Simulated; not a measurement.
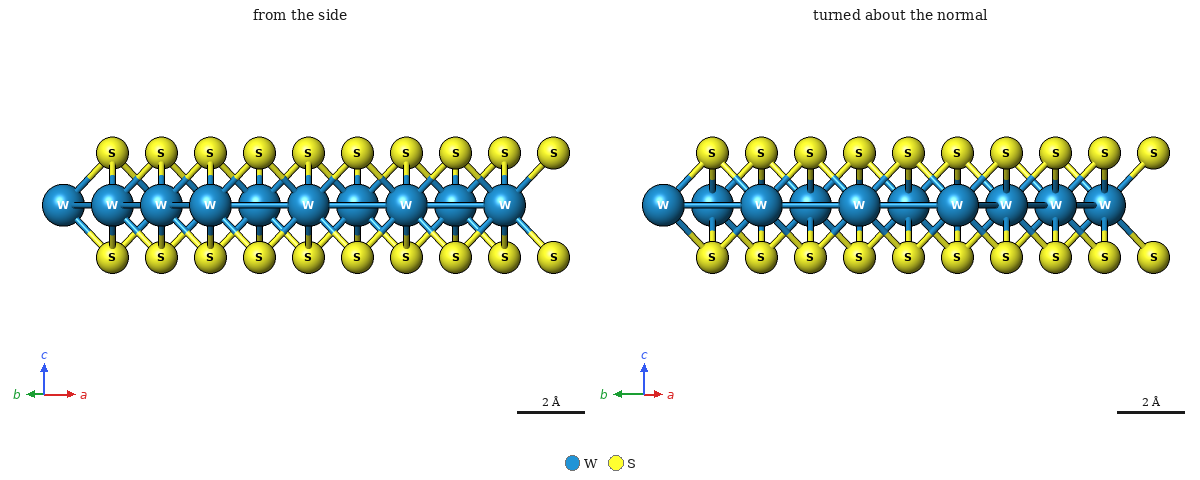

A ball-and-stick picture of a periodic sheet, seen from the side and turned about the normal. The surface normal points up in side views; the vacuum is left out. 4×4 cells are drawn in the plane, with atoms at the edges repeated.

The cell holds 1 W, 2 S.

**Are the two faces alike, and what ends them?**

The top face ends in S, the bottom face in S. The two faces are alike.

**Give the thickness from the bottom atom to the top atom.**

About 3.1 Å from the lowest to the highest atom.

**Give the sequence of planes from the top.**

Three planes: S / W / S.

The cell started as a structure listed in the Materials Project. The cell was then strained or its atoms displaced on purpose. It went into a calculation with the program.

At this level of theory the run's own cell isn't at rest (compressed, at 12 GPa and forces up to 2.3 eV/Å), so its distances can differ from those at equilibrium, the more so the softer the solid.

The PBEsol single point behind this (3 atoms in its input) took 4.5 s (wall time) on one thread of Intel Xeon 6975P-C (Granite Rapids), with a peak memory of 0.42 GiB. The host was shared with other jobs. The program was a development build.
